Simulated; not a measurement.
```
C
1.0
     2.55529    0.00000    0.00000
    -1.27764    2.21295    0.00000
     0.00000    0.00000    4.17280
C
4
Direct
  0.66667 0.33333 0.93750
  0.33333 0.66667 0.43750
  0.66667 0.33333 0.56250
  0.33333 0.66667 0.06250
```

Space group P6₃/mmc; computed pressure about −20 GPa in this cell.

These are results of Kohn-Sham DFT of a periodic cell, r2SCAN with D3(BJ), JTH PAW, not measurements.

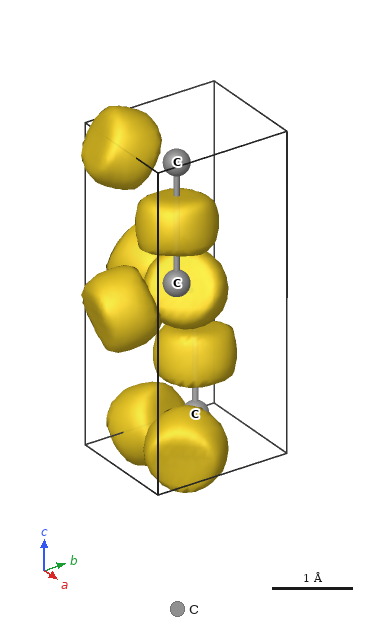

C. Isosurface of the ELF at 0.7 (yellow), seen slightly off an axis. Core shells and regions of very low density are left out. Sticks mark near contacts.

Core electrons are frozen (PAW), and the valence fields are smoothed inside the atomic spheres.

**Where are the electrons localised?**

The ELF exceeds this value in eight regions between bonded C–C atoms (shared pairs), counted in one cell of 4 atoms. Any copies at cell faces, edges or corners count once. Profiles from the grid: C–C (1.56 Å): the ELF peaks at about 0.95 between the atoms, as expected for localised, covalent bonding.

Time and hardware: a run of the r2SCAN+D3(BJ) single point behind this (4 atoms in its input) took 4.7 s on 2 threads of Arm Neoverse V2. The command was `dft run input.yaml --threads 2 --pin off --max-ram 5120MiB --backend cpu --events-out ev --progress --plain --runs-dir out`. The host was shared, and the program was a development build.
